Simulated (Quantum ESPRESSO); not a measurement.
# Structure of YC₂

YC₂ (space group I4/mmm, No. 139), a = 3.625 Å and c = 6.151 Å. The picture shows the structure after relaxing cell and atoms with PBEsol in Quantum ESPRESSO.

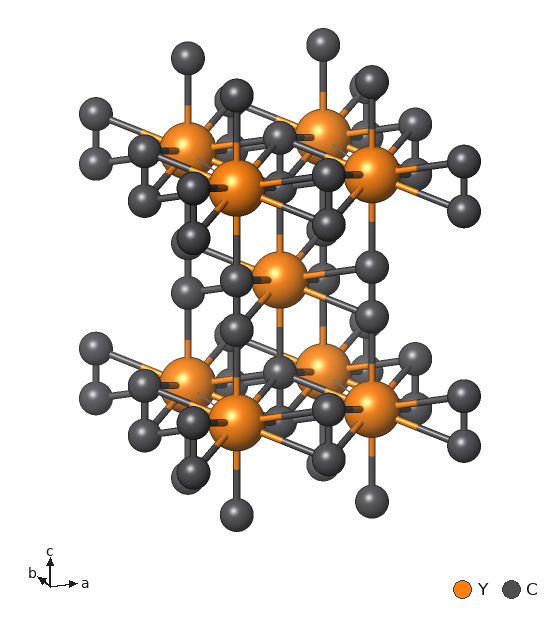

Atoms beyond the cell are drawn where they complete the neighbours of those inside.

**How many C atoms surround each Y, and how far away?** Ten C, two at 2.42 Å and eight at 2.64 Å.

**And seen from C: to which atoms is it bound?** To one C and five Y.

Run time: 4.2 min on 4 MPI ranks of Intel Xeon at 2.30GHz, shared host (Quantum ESPRESSO's pw.x, cell relaxation, PBEsol, YC2, 3 atoms, k-mesh 12×12×12, cutoff 1115.7 eV).

[This study's Quantum ESPRESSO runs used version 7.5.]
